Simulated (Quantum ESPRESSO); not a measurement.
# The crystal structure of LaP

LaP (space group Fm3̄m, No. 225), a = 5.972 Å. The picture shows the structure after relaxing cell and atoms with PBEsol in Quantum ESPRESSO.

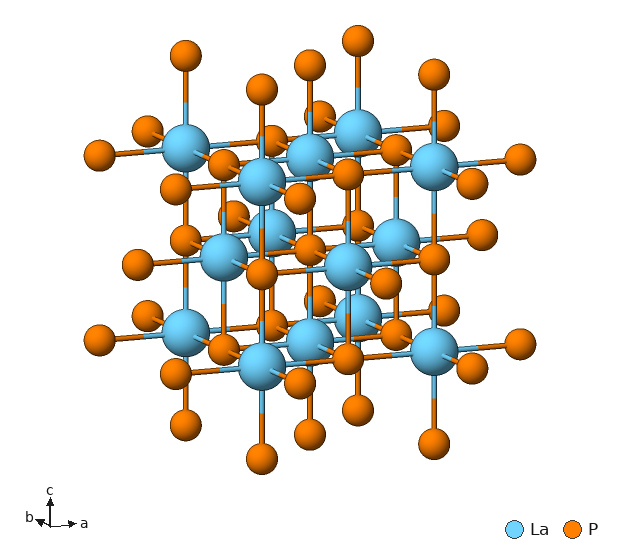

Atoms beyond the cell are drawn where they complete the neighbours of those inside.

Around each La lie six P, at the corners of a regular octahedron, 2.99 Å away. The LaP₆ octahedra share edges and corners with one another. Each P is bound to six La. The bonds link all atoms into one three-dimensional net.

The conventional cell holds 4 formula units in 213.0 Å³, which makes a density of 5.30 g/cm³. The relaxed cell's volume is 2.6 % smaller than the measured one.

The run (Quantum ESPRESSO's pw.x, cell relaxation, PBEsol, LaP, 2 atoms, k-mesh 10×10×10, cutoff 1142.9 eV) took 99 s on 4 MPI ranks of Arm Neoverse V2, shared host.

[This study's Quantum ESPRESSO runs used version 7.5.]
